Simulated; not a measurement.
# Unfolded bands of InAgTe₂

InAgTe₂ (space group I4̄2d, No. 122), a = 6.467 Å and c = 12.633 Å. Its primitive cell is four times as large as that of a simpler lattice with two atoms a cell, if the elements that take turns on its sites are counted as one. Each dot is a state; its area is the share of a small-cell state that it holds at that k. Calculated with the PBEsol functional (a plane-wave cutoff of 420 eV and 6 × 6 × 6 k-points). Zero is the highest filled state on the path. Labels are those of the small cell's zone, taken as ideal and cubic; the true cell departs from that a little, so points that a cubic lattice makes alike can differ here.

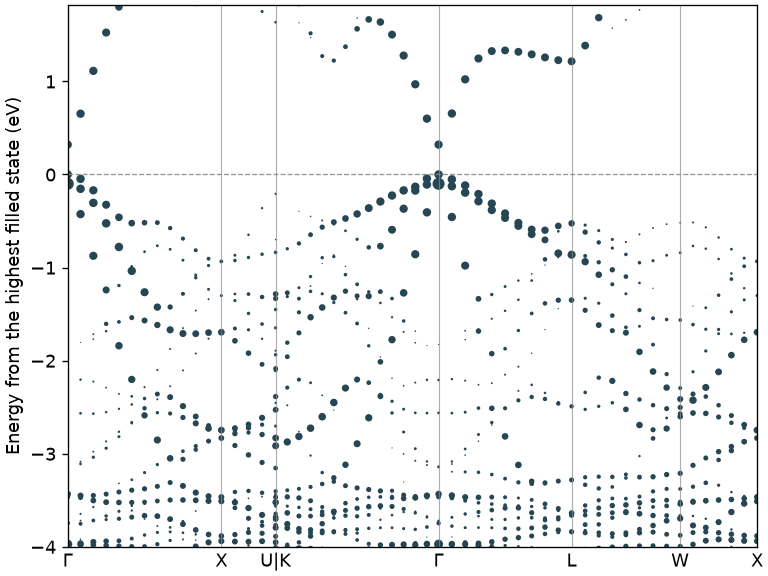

Between −4.0 eV and the highest filled state on the path, 13 % of the weight lies in levels that hold at least 0.8 of a state (levels at one energy counted together), and 70 % in levels under half. Levels that share a state thus hold most of the filled weight in this range. Deeper bands aren't counted, and may be mixed less or more. The gap on this path is 0.32 eV.

**Why are some of the bands faint?** The true cell is four times as large, so four wave vectors of the small cell fold onto one, and the order mixes their states. A state's shares over them add up to one. A state that is faint here has its weight at the others.

Gaps from this functional are too small as a rule. The run has no spin–orbit coupling, which matters for Te and In.

Cost of the run (SCF, states at listed k-points, bands and DOS, PBEsol, InAgTe2, 8 atoms, k-mesh 6×6×6, cutoff 420 eV, dense mesh 8×8×8): 30 s of wall time on 4 threads of AMD EPYC 9R45 (Zen 5), shared host.
